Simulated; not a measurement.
# Charge state 0 of V_C in SiC (F-43m)

Wanted: the geometry of V_C at charge 0 in SiC (F-43m), and the states that it brings. We take a cell of 96 host atoms with 1 C taken out.

Method: plane-wave PAW DFT, r2SCAN; relaxation and single points of a defect supercell.

## Step 1: The structure

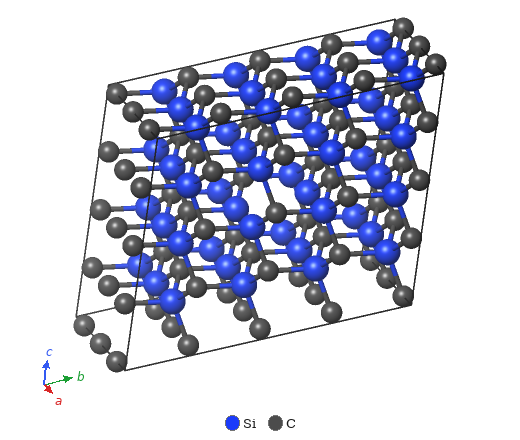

The cell as given, slightly off an axis (silicon blue, carbon dark grey). Bonds to atoms that aren't drawn are left out. Some periodic images of atoms are drawn too.

The cell holds 95 atoms: 48 Si and 47 C. Its edges and angles: a = 9.242 Å, b = 12.322 Å, c = 12.322 Å, α = 60.0°, β = 60.0°, γ = 60.0°. It derives from SiC (space group F-43m). Nearest the centre at fractional (0.417, 0.562, 0.562): Si84 at 1.89 Å, Si54 at 1.89 Å, Si60 at 1.89 Å, Si53 at 1.89 Å, C77 at 3.08 Å, C85 at 3.08 Å, C48 at 3.08 Å, C46 at 3.08 Å.

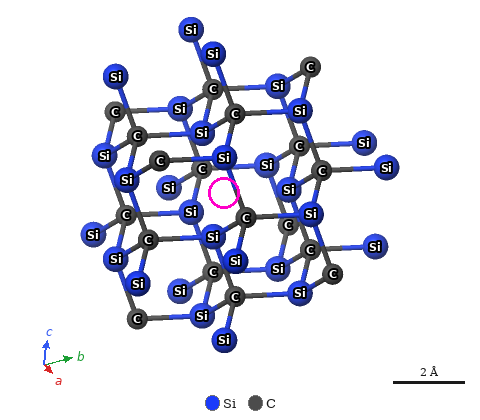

The atoms within 5 Å of the centre. A ring marks the centre wherever it is empty.

Known beforehand: the electronic dielectric constant, 7.06, and the static one, 10.43, computed on the host (DFPT, PBEsol, on the r2SCAN cell), and a cell off the functional's own equilibrium shifts the ionic part.

The cell's shortest repeat is 9.2 Å.

The total moment is held at 2 μB.

## Step 2: Geometry, r2SCAN

Random displacements of about 0.05 Å break the site symmetry at the start, so that the relaxation can reach a distorted minimum if there is one. Forces are taken at one point at (¼, ¼, ¼). The moment is locked at 2 μB to get this spin state; other moments, where tried, are runs of their own.

Contents of q0_M2.relax/input.yaml:

```yaml
crystal:
  lattice:
    - [0.0, 2.17829624, 2.17829624]
    - [2.17829624, 0.0, 2.17829624]
    - [2.17829624, 2.17829624, 0.0]
  atoms:
    - { symbol: Si, position: [0.0, 0.0, 0.0] }
    - { symbol: C, position: [0.25, 0.25, 0.25] }
  supercell: [3, 4, 4]
  defects: [{ vacancy: 53 }]
basis:
  ecutwfc: 500
  xc_grid: 2
hamiltonian:
  xc: r2scan
  pseudopotentials: { kind: paw, paw: { folder: soft_1 } }
kpoints:
  mp_grid: { grid: [1, 1, 1], shift: [0.25, 0.25, 0.25] }
magnetization:
  spin_polarized: true
  initial_magnetization: 2
  spin_locking: { lock_magnetization: hard }
scf:
  occupations: { method: fixed }
  max_iter: 100
output:
  forces: true
  charged_corrections: { epsilon: 7.06, static_epsilon: 10.43 }
relax:
  f_tol: 0.02
  max_steps: 80
  random_displacement: { amplitude: 0.05, seed: 7936 }
checkpoint:
  write: "../q0_M2.relax.run"
  compress: false
  write_wavefunctions: true
  write_every: 100000
```

Launch:

```
$ dft run input.yaml --threads 4 --pin off --max-ram 15073MiB --backend cpu --events-out ev --progress --plain --runs-dir out
```

Numbers of over 12 decimals in the logs are rounded to 6 here.

Log:

```text
[... repeated set-up lines and file paths are left out, and long positions are rounded to six places ...]
Warning: This run holds its total moment fixed (magnetization.spin_locking.lock_magnetization: hard) and mixes its density by anderson or broyden (scf.mixing.algorithm, typed or taken by auto). [...]
Engine: dft, aarch64-unknown-linux-gnu
Pseudopotentials: kind: paw
Pseudopotential: Si, paw, valence charge 4, recommended cutoff 500 eV (meta_gga), soft_1/Si.paw
Pseudopotential: C, paw, valence charge 4, recommended cutoff 500 eV (meta_gga), soft_1/C.paw
Functional definition: r2SCAN
  parameter k0 = 0.174
  parameter k1 = 0.065
  parameter a1 = 4.9479
  exchange = r2scan_x(k0 = k0, k1 = k1, a1 = a1)
  correlation = r2scan_c
Crystal: 95 atoms, lattice volume = 992.252 Å³
Basis set: ecut = 500 eV, 25191 PW (Γ), exchange–correlation on 144×180×180 points (8 copies of the dense FFT grid, shifted against one another)
Bands: 286, of which v1, the nominal top of the filled ones, is band 190 counted from 1 (189 counted from 0)
Symmetry: 1 space group operations
k-points: 1
Non-local potential: Si, projectors of the file, l = 0: 2, l = 1: 2, l = 2: 1
Non-local potential: C, projectors of the file, l = 0: 2, l = 1: 2, l = 2: 1
PAW form: soft (Blöchl's): semilocal exchange-correlation on the pseudo side does not see the compensation charge
PAW frozen core: Si, regenerated for the run's functional (the file was generated under x = pbe(κ = 0.804, μ = 0.219515), c = pbe(β = 0.066725))
PAW frozen core: C, regenerated for the run's functional (the file was generated under x = pbe(κ = 0.804, μ = 0.219515), c = pbe(β = 0.066725))
PAW one-centre angular grid: Si, 302 points (default); XC on 160 Gauss nodes
PAW one-centre angular grid: C, 302 points (default); XC on 219 of its mesh's 2255 points in the sphere
Initial density: superposition of atomic densities (chi_scale 0.1, normalization cell)
Starting moments: Σ|m| = 2 μB on 95 of 95 sites
Initial wavefunctions: pseudopotential atomic-orbital guess
Functional: x = r2scan, c = r2scan; τ floored in thin density (d = 2e-4 eV/Å³)
SCF iter   1: F=—  HF=-42589.469940 eV  |F-HF|=—  |Δ(HF+E_count)|=         —  Δρ=7.26e-2 (↑7.13e-2 ↓7.26e-2)  dr2=2.61e2  dr2_τ=6.66e0  dr2_m=3.17e-2  M=2.000 μB ∫|m|=2.000 μB  β_m=1.20  ethr=3.10e-3  ⟨swp⟩=5.0  Hψ=1962  notcnv=0  defer=184
preconditioner: auto → Resta (q_TF=auto, 2.325 Å⁻¹)  ε∞=3.8  [insulator: Δε(μ)=0.148 eV  Ē_g=13.615 eV  n_scr=206 (ndim 8)  ℏωp=23.0 eV  f_vac=0.000  ε∞_Penn≈3.8]
spin=Collinear: Resta preconditioning applied to the charge; magnetization (m = ρ↑ − ρ↓) channel mixes plain (no charge-response kernel on spin).
SCF iter   2: F=—  HF=-42538.321241 eV  |F-HF|=—  |Δ(HF+E_count)|=    5.11e1  Δρ=4.17e-2 (↑4.17e-2 ↓4.17e-2)  dr2=8.38e1  dr2_τ=3.47e-1  dr2_m=8.37e-3  M=2.000 μB ∫|m|=2.112 μB  β_m=1.20  ethr=3.10e-3  ⟨swp⟩=3.0  Hψ=982  notcnv=0  defer=186  κ⁻¹=1.0e0(r=1)
SCF iter   3: F=—  HF=-42522.595557 eV  |F-HF|=—  |Δ(HF+E_count)|=    1.57e1  Δρ=1.62e-2 (↑1.62e-2 ↓1.58e-2)  dr2=7.70e0  dr2_τ=3.13e-2  dr2_m=1.23e-2  M=2.000 μB ∫|m|=2.240 μB  β_m=1.20  ethr=3.10e-3  ⟨swp⟩=3.0  Hψ=883  notcnv=0  defer=187  κ⁻¹=5.9e-2(r=2)
SCF iter   4: F=—  HF=-42523.180359 eV  |F-HF|=—  |Δ(HF+E_count)|=   5.85e-1  Δρ=1.07e-2 (↑1.07e-2 ↓1.07e-2)  dr2=2.93e0  dr2_τ=1.37e-2  dr2_m=2.06e-3  M=2.000 μB ∫|m|=2.231 μB  β_m=1.20  ethr=2.03e-3  ⟨swp⟩=3.0  Hψ=877  notcnv=0  defer=188  κ⁻¹=5.7e-3(r=3)
SCF iter   5: F=—  HF=-42523.605664 eV  |F-HF|=—  |Δ(HF+E_count)|=   4.25e-1  Δρ=2.56e-3 (↑2.56e-3 ↓2.51e-3)  dr2=2.24e-1  dr2_τ=1.12e-3  dr2_m=3.86e-3  M=2.000 μB ∫|m|=2.242 μB  β_m=1.20  ethr=7.72e-4  ⟨swp⟩=3.0  Hψ=680  notcnv=0  defer=188  κ⁻¹=3.1e-4(r=4)
SCF iter   6: F=—  HF=-42523.657218 eV  |F-HF|=—  |Δ(HF+E_count)|=   5.16e-2  Δρ=1.29e-3 (↑1.29e-3 ↓9.78e-4)  dr2=5.95e-2  dr2_τ=2.35e-4  dr2_m=1.47e-3  M=2.000 μB ∫|m|=2.194 μB  β_m=1.20  ethr=5.89e-5  ⟨swp⟩=4.0  Hψ=827  notcnv=0  defer=188  κ⁻¹=1.7e-4(r=5)
SCF iter   7: F=—  HF=-42523.665786 eV  |F-HF|=—  |Δ(HF+E_count)|=   8.57e-3  Δρ=1.12e-3 (↑1.12e-3 ↓6.72e-4)  dr2=4.50e-2  dr2_τ=6.92e-5  dr2_m=9.58e-4  M=2.000 μB ∫|m|=2.186 μB  β_m=1.20  ethr=1.57e-5  ⟨swp⟩=3.5  Hψ=781  notcnv=0  defer=188  κ⁻¹=3.2e-5(r=6)
SCF iter   8: F=—  HF=-42523.667366 eV  |F-HF|=—  |Δ(HF+E_count)|=   1.58e-3  Δρ=1.07e-3 (↑1.07e-3 ↓6.38e-4)  dr2=4.21e-2  dr2_τ=5.20e-5  dr2_m=7.67e-4  M=2.000 μB ∫|m|=2.181 μB  β_m=1.20  ethr=1.18e-5  ⟨swp⟩=3.0  Hψ=536  notcnv=0  defer=188  κ⁻¹=2.3e-6(r=7)
SCF iter   9: F=—  HF=-42523.666458 eV  |F-HF|=—  |Δ(HF+E_count)|=   9.08e-4  Δρ=7.73e-4 (↑7.73e-4 ↓5.44e-4)  dr2=2.61e-2  dr2_τ=2.78e-5  dr2_m=2.92e-4  M=2.000 μB ∫|m|=2.168 μB  β_m=1.20  ethr=1.11e-5  ⟨swp⟩=4.5  Hψ=790  notcnv=0  defer=188  κ⁻¹=7.3e-7(r=8)
SCF iter  10: F=—  HF=-42523.663510 eV  |F-HF|=—  |Δ(HF+E_count)|=   2.95e-3  Δρ=5.49e-4 (↑5.49e-4 ↓4.22e-4)  dr2=1.22e-2  dr2_τ=1.83e-5  dr2_m=2.67e-4  M=2.000 μB ∫|m|=2.160 μB  β_m=1.20  ethr=6.86e-6  ⟨swp⟩=3.5  Hψ=724  notcnv=0  defer=188  κ⁻¹=1.3e-6(r=8)
SCF iter  11: F=—  HF=-42523.660577 eV  |F-HF|=—  |Δ(HF+E_count)|=   2.93e-3  Δρ=2.62e-4 (↑2.62e-4 ↓2.27e-4)  dr2=2.07e-3  dr2_τ=1.06e-5  dr2_m=3.12e-4  M=2.000 μB ∫|m|=2.167 μB  β_m=1.20  ethr=3.20e-6  ⟨swp⟩=4.0  Hψ=921  notcnv=0  defer=188  κ⁻¹=2.5e-5(r=8)
SCF iter  12: F=—  HF=-42523.663037 eV  |F-HF|=—  |Δ(HF+E_count)|=   2.46e-3  Δρ=2.68e-4 (↑2.68e-4 ↓1.23e-4)  dr2=1.99e-3  dr2_τ=6.73e-6  dr2_m=2.31e-4  M=2.000 μB ∫|m|=2.168 μB  β_m=1.20  ethr=5.44e-7  ⟨swp⟩=3.0  Hψ=1240  notcnv=0  defer=188  κ⁻¹=3.5e-5(r=8)
SCF iter  13: F=—  HF=-42523.664769 eV  |F-HF|=—  |Δ(HF+E_count)|=   1.73e-3  Δρ=1.76e-4 (↑1.76e-4 ↓9.78e-5)  dr2=9.60e-4  dr2_τ=2.73e-6  dr2_m=9.87e-5  M=2.000 μB ∫|m|=2.167 μB  β_m=1.20  ethr=5.23e-7  ⟨swp⟩=3.5  Hψ=920  notcnv=0  defer=188  κ⁻¹=3.2e-4(r=8)
SCF iter  14: F=—  HF=-42523.666084 eV  |F-HF|=—  |Δ(HF+E_count)|=   1.32e-3  Δρ=1.03e-4 (↑1.03e-4 ↓5.68e-5)  dr2=3.44e-4  dr2_τ=7.39e-7  dr2_m=2.32e-5  M=2.000 μB ∫|m|=2.168 μB  β_m=1.20  ethr=2.53e-7  ⟨swp⟩=4.0  Hψ=1066  notcnv=0  defer=188  κ⁻¹=6.0e-4(r=8)
SCF iter  15: F=—  HF=-42523.666376 eV  |F-HF|=—  |Δ(HF+E_count)|=   2.93e-4  Δρ=5.94e-5 (↑5.94e-5 ↓4.39e-5)  dr2=1.28e-4  dr2_τ=2.46e-7  dr2_m=3.67e-6  M=2.000 μB ∫|m|=2.171 μB  β_m=1.20  ethr=9.05e-8  ⟨swp⟩=3.5  Hψ=1059  notcnv=0  defer=188  κ⁻¹=6.8e-4(r=8)
SCF iter  16: F=—  HF=-42523.666415 eV  |F-HF|=—  |Δ(HF+E_count)|=   3.87e-5  Δρ=3.55e-5 (↑3.37e-5 ↓3.55e-5)  dr2=3.55e-5  dr2_τ=1.17e-7  dr2_m=3.79e-7  M=2.000 μB ∫|m|=2.173 μB  β_m=1.20  ethr=3.36e-8  ⟨swp⟩=3.0  Hψ=1147  notcnv=0  defer=188  κ⁻¹=3.1e-4(r=8)
[...]
relax step  13: F+E_penalty+E_count = -42526.93598921 eV  Δ(F+E_penalty+E_count) = -1.357e-3 eV  max|allowed force component| = 2.332e-2 eV/Å  Δτ_max = 0.0130 Å  (8 SCF iters, dr2 threshold 1.83e-6 eV, accepted)
SCF iter   1: F=—  HF=-42526.936735 eV  |F-HF|=—  |Δ(HF+E_count)|=         —  Δρ=2.07e-4 (↑2.07e-4 ↓1.53e-4)  dr2=1.07e-3  dr2_τ=1.93e-4  dr2_m=5.46e-5  M=2.000 μB ∫|m|=2.184 μB  β_m=1.20  ethr=2.49e-6  ⟨swp⟩=5.0  Hψ=1098  notcnv=0  defer=188
SCF iter   2: F=—  HF=-42526.937116 eV  |F-HF|=—  |Δ(HF+E_count)|=   3.81e-4  Δρ=1.53e-4 (↑1.53e-4 ↓1.17e-4)  dr2=6.78e-4  dr2_τ=8.19e-7  dr2_m=1.23e-5  M=2.000 μB ∫|m|=2.184 μB  β_m=1.20  ethr=2.82e-7  ⟨swp⟩=2.0  Hψ=916  notcnv=0  defer=188  κ⁻¹=1.0e0(r=1)
SCF iter   3: F=—  HF=-42526.937111 eV  |F-HF|=—  |Δ(HF+E_count)|=   5.22e-6  Δρ=7.97e-5 (↑7.97e-5 ↓7.71e-5)  dr2=2.39e-4  dr2_τ=3.21e-7  dr2_m=2.58e-7  M=2.000 μB ∫|m|=2.184 μB  β_m=1.20  ethr=1.79e-7  ⟨swp⟩=3.0  Hψ=761  notcnv=0  defer=187  κ⁻¹=2.9e-1(r=2)
SCF iter   4: F=—  HF=-42526.937110 eV  |F-HF|=—  |Δ(HF+E_count)|=   6.75e-7  Δρ=4.61e-5 (↑2.57e-5 ↓4.61e-5)  dr2=4.86e-5  dr2_τ=8.15e-8  dr2_m=1.90e-6  M=2.000 μB ∫|m|=2.184 μB  β_m=1.20  ethr=6.29e-8  ⟨swp⟩=2.0  Hψ=674  notcnv=0  defer=184  κ⁻¹=3.4e-2(r=3)
SCF iter   5: F=—  HF=-42526.936361 eV  |F-HF|=—  |Δ(HF+E_count)|=   7.49e-4  Δρ=1.08e-5 (↑9.43e-6 ↓1.08e-5)  dr2=4.35e-6  dr2_τ=1.59e-8  dr2_m=9.95e-8  M=2.000 μB ∫|m|=2.184 μB  β_m=1.20  ethr=1.28e-8  ⟨swp⟩=3.0  Hψ=1042  notcnv=0  defer=184  κ⁻¹=2.4e-3(r=4)
SCF iter   6: F=—  HF=-42526.936363 eV  |F-HF|=—  |Δ(HF+E_count)|=   1.58e-6  Δρ=5.62e-6 (↑5.62e-6 ↓5.19e-6)  dr2=1.24e-6  dr2_τ=2.79e-9  dr2_m=3.32e-8  M=2.000 μB ∫|m|=2.184 μB  β_m=1.20  ethr=1.14e-9  ⟨swp⟩=2.0  Hψ=752  notcnv=0  defer=184  κ⁻¹=1.1e-3(r=5)
SCF iter   7: F=—  HF=-42526.936363 eV  |F-HF|=—  |Δ(HF+E_count)|=   3.74e-7  Δρ=2.57e-6 (↑2.57e-6 ↓2.45e-6)  dr2=1.64e-7  dr2_τ=7.46e-10  dr2_m=9.53e-9  M=2.000 μB ∫|m|=2.184 μB  β_m=1.20  ethr=3.27e-10  ⟨swp⟩=3.0  Hψ=719  notcnv=0  defer=184  κ⁻¹=2.7e-4(r=6)
SCF iter   8: F=—  HF=-42526.936363 eV  |F-HF|=—  |Δ(HF+E_count)|=   1.51e-7  Δρ=1.19e-6 (↑1.18e-6 ↓1.19e-6)  dr2=4.36e-8  dr2_τ=1.79e-10  dr2_m=9.73e-10  M=2.000 μB ∫|m|=2.184 μB  β_m=1.20  ethr=2.63e-11  ⟨swp⟩=5.0  Hψ=1628  notcnv=0  κ⁻¹=3.9e-5(r=7)
SCF iter   9: F=-42526.936363 eV  HF=-42526.936363 eV  |F-HF|=6.50e-9  |Δ(HF+E_count)|=   2.22e-8  Δρ=6.36e-7 (↑5.83e-7 ↓6.36e-7)  dr2=1.08e-8  dr2_τ=4.82e-11  dr2_m=2.01e-10  M=2.000 μB ∫|m|=2.184 μB  ethr=1.15e-11  ⟨swp⟩=4.0  Hψ=1596  notcnv=0
SCF 14 converged in 9 iterations: F = -42526.936363 eV  dr2 = 1.08e-8
relax step  14: F+E_penalty+E_count = -42526.93636319 eV  Δ(F+E_penalty+E_count) = -3.740e-4 eV  max|allowed force component| = 1.150e-2 eV/Å  Δτ_max = 0.0071 Å  (9 SCF iters, accepted)
NSCF: frozen V_eff on 1 k-points
the band table was solved once a step of the walk had ended and its energy, with any forces and stress, was formed, with the checks that follow a solve (3034 applications of the Hamiltonian). They found nothing against the state; [...]
iter 1 solved again at ethr=2.86e-12 eV; its pass at ethr=3.10e-3 eV (dr2=1.09e-8 eV) is discarded
SCF iter   1: F=—  HF=-42526.936363 eV  |F-HF|=—  |Δ(HF+E_count)|=         —  Δρ=6.36e-7 (↑5.82e-7 ↓6.36e-7)  dr2=1.08e-8  dr2_τ=4.81e-11  dr2_m=2.01e-10  M=2.000 μB ∫|m|=2.184 μB  β_m=1.20  ethr=2.86e-12  ⟨swp⟩=1.0  Hψ=1588  notcnv=0
SCF iter   2: F=-42526.936363 eV  HF=-42526.936363 eV  |F-HF|=4.19e-9  |Δ(HF+E_count)|=   4.61e-9  Δρ=4.57e-7 (↑4.43e-7 ↓4.57e-7)  dr2=5.79e-9  dr2_τ=2.17e-11  dr2_m=2.47e-11  M=2.000 μB ∫|m|=2.184 μB  ethr=2.85e-12  ⟨swp⟩=3.0  Hψ=1084  notcnv=0
SCF 15 converged in 2 iterations: F = -42526.936363 eV  dr2 = 5.79e-9
NSCF: frozen V_eff on 1 k-points
the band table was solved once a step of the walk had ended and its energy, with any forces and stress, was formed, with the checks that follow a solve (1797 applications of the Hamiltonian). They found nothing against the state; [...]
SCF converged after 2 iterations
Stability not checked: this state was not tested for a lower state beside it, because the mixer in use, unlike msr1, does not test its closes by its own steps (another_mixer; see scf.mixing.algorithm and scf.lower_state_search)
Magnetization: 2.0000 μB (191.0000 up, 189.0000 down)
Absolute magnetization: 2.1896 μB (∫|ρ↑−ρ↓|, with the PAW one-centre terms)
Spin contamination: 0.0167 ħ² per cell (⟨S²⟩ above its minimum at these occupations)
Per-site moments (μB) at R_I (Å): [(0.000154061, 0.777600), (0.00011668, 0.778028), (4.89345629493575e-5, 0.777811), [... 92 left out ...]
Free energy (F): -42526.936363 eV
Harris-Foulkes:  -42526.936363 eV  (|F-HF|=4.19e-9)
Internal energy: -42526.936363 eV  (E = F + TS)
E sigma→0 (E₀):  -42526.936363 eV
Fermi energy:    10.924673 (↑ 10.924673, ↓ 9.170766) eV
--- Per-component energies (eV) ---
  E_band       = 1191.151119
  E_kinetic    = 6322.839642
  E_local      = -4611.030598  (includes V_loc(G=0)·N_el)
  E_nonlocal   = 2086.635634
  E_hartree    = 1579.475119
  E_xc         = -4817.224191
  E_vxc        = -5583.798996  (∫ρ·V_xc dr)
  E_paw        = -29654.077734  (= ΣΔE_a)
  E_vpaw       = -441.886934  (= ΣTr[D̂ρ^β])
  E_aug_tail   = 0.000698  (compensation charges beyond the density's cutoff)
  E_vtau       = 259.441363  (kinetic-family band-sum trace: ∫τ·v_τ [+ j·A + Jᵃ·Aᵃ] dr)
  E_ewald      = -13428.721772
  E_core_change = -4.833161  (= ΣΔE_core)
  E_smearing   = -0.000000  (= −TS)
  E_closure    = 0.000000  (closes the sum)
  Σ components = -42526.936363   (vs F -42526.936363, Δ=0.00e0)
--- Forces (eV/Å), atoms counted from 1 ---
  atom   1  Si     0.00068046     0.00014497    -0.00043253
  atom   2  C     -0.00045205    -0.00041752    -0.00023698
  [... 43 atoms left out ...]
  atom  46  C      0.00167171     0.00307818     0.00068591
  [... 5 atoms left out ...]
  atom  52  C      0.00053668    -0.00089711    -0.00221099
  atom  53  Si     0.00256290    -0.00381308     0.00796992
  atom  54  Si     0.00056443    -0.00855053     0.00816793
  [... 4 atoms left out ...]
  atom  59  C     -0.00357896     0.00865390    -0.00586884
  atom  60  Si     0.01155146    -0.01154179    -0.00354482
  [... 16 atoms left out ...]
  atom  77  C     -0.00609058     0.01031113     0.00263141
  [... 5 atoms left out ...]
  atom  83  C      0.00299031     0.00096562     0.00748371
  atom  84  Si    -0.00707267    -0.00114638    -0.00928934
  atom  85  C      0.00259805    -0.00115152     0.00661203
  [... 10 atoms left out ...]
  max |Σ_I F_I| component: 1.92e-2 eV/Å
--- Band table (eV) ---
  k-point 0 ↑: bands = ["-6.7741", "-5.9523", "-5.6956", "-5.6712", [... 278 left out ...] "17.8814", "17.8961", "17.9058", "17.9307"]
  k-point 0 ↓: bands = ["-6.7550", "-5.9338", "-5.6814", "-5.6516", [... 278 left out ...] "17.9022", "17.9175", "17.9559", "17.9597"]
--- Relaxed structure (14 steps of the walk, 12 accepted, 0 SCFs on fresh bases) ---
  F+E_penalty+E_count = -42526.93636319 eV   max|allowed force component| = 1.150e-2 eV/Å
  atoms:
    - { symbol: Si, position: [-4.9276972539229536e-5, -2.05537322750021e-5, 0.000314] }
    - { symbol: C, position: [0.082997, 0.062537, 0.063072] }
    [... 43 atoms left out ...]
    - { symbol: C, position: [0.417931, 0.309104, 0.562518] }
    [... 5 atoms left out ...]
    - { symbol: C, position: [0.417801, 0.561271, 0.312636] }
    - { symbol: Si, position: [0.332569, 0.495973, 0.501184] }
    - { symbol: Si, position: [0.327404, 0.511405, 0.743248] }
    [... 4 atoms left out ...]
    - { symbol: C, position: [0.417266, 0.806035, 0.319027] }
    - { symbol: Si, position: [0.335519, 0.741097, 0.511863] }
    [... 16 atoms left out ...]
    - { symbol: C, position: [0.749333, 0.313376, 0.561746] }
    [... 5 atoms left out ...]
    - { symbol: C, position: [0.753083, 0.562365, 0.309818] }
    - { symbol: Si, position: [0.670157, 0.502317, 0.496641] }
    - { symbol: C, position: [0.751741, 0.562883, 0.562653] }
    [... 10 atoms left out ...]
```

Run time: 11 min. Hardware: 4 threads of Arm Neoverse V2, shared host; peak memory 4.3 GiB; 45 min of CPU time.

(Continued in part 2 of 2.)

[Logs are printed without paths, hosts, clocks, repeated set-up lines and the standing remarks that a program may print on its own settings, such as how far it seeks lower states.]

[Hosts, paths, dates, database ids (printed as entryN), source tags and the programs' standing remarks are cut or masked in the printed files.]

[A defect's name tells the site on which it was built; relaxed atoms can leave that site.]

[For some hosts the program warned that the k-mesh of the response run may be too coarse for force constants and the static dielectric constant; such warnings are not shown here.]
